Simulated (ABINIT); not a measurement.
# Electron bands of BN

Qingsongite (BN) (space group F4̄3m, No. 216), with a = 3.615 Å. The plot shows bands computed with PBE in ABINIT (a plane-wave cutoff of 980 eV). Dots are the computed points. Zero is the top of the valence band.

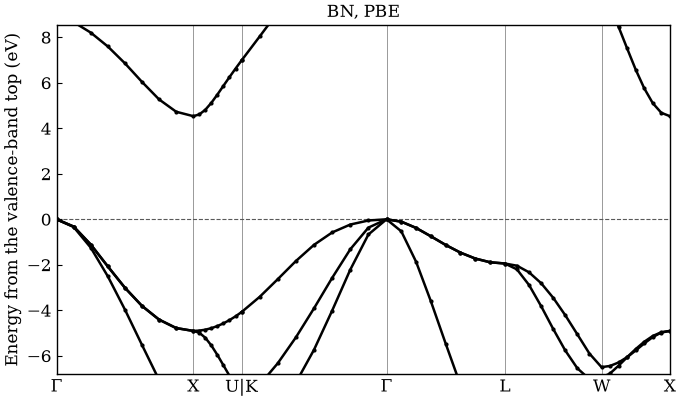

## Questions

1. Where on the path does the valence band peak?
2. Where does the lowest empty state lie?
3. Is the gap on this path direct, and how large is it?

## Answers

1. At Γ.
2. At X.
3. Indirect, 4.54 eV; the smallest vertical gap is 8.88 eV.

PBE as a rule gives too small a gap, so the measured one is probably larger.

Measured cost of this study's runs, whether or not they are used above (ABINIT, PBE, BN, 2 atoms, cutoff 36 Ha), all on 4 MPI ranks of Intel Xeon 6975P-C (Granite Rapids), shared host:

| run | k-mesh | wall time |
| --- | --- | --- |
| SCF | 10×10×10 | 3.2 s |
| bands | – | 2.5 s |

Each time is that of one step. Some steps read the files of earlier runs, which need not all be listed here.
